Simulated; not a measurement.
# Ag: which phonons feel the volume

Silver (Ag), cubic, space group Fm3̄m (No. 225), a = 4.055 Å. Phonons computed with PBEsol by density-functional perturbation theory on 4 × 4 × 4 wavevectors.

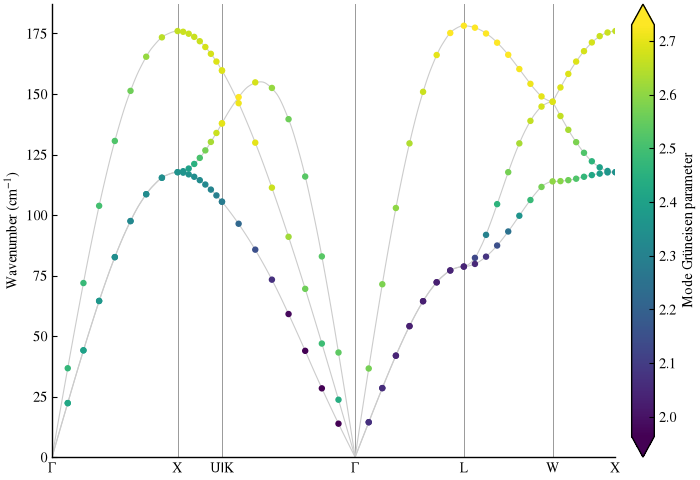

The Grüneisen parameter of a mode, −d ln ω / d ln V, tells how its frequency responds to a change of volume; here it comes from phonons at 98.5 and 101.5 % of the volume. Apart from Γ itself it runs on this path from 1.61 (between Γ and K, about 12 % of the way from Γ, 13.8 cm⁻¹) to 2.73 (between K and Γ, about 13 % of the way from K, 149 cm⁻¹). All the modes shown soften when the crystal expands.

Cost of the run (DFPT phonons, PBEsol, Ag, 1 atom, k-mesh 20×20×20, cutoff 420 eV, q-mesh 4×4×4): 95 s of wall time on 8 threads of Arm Neoverse V1, shared host.
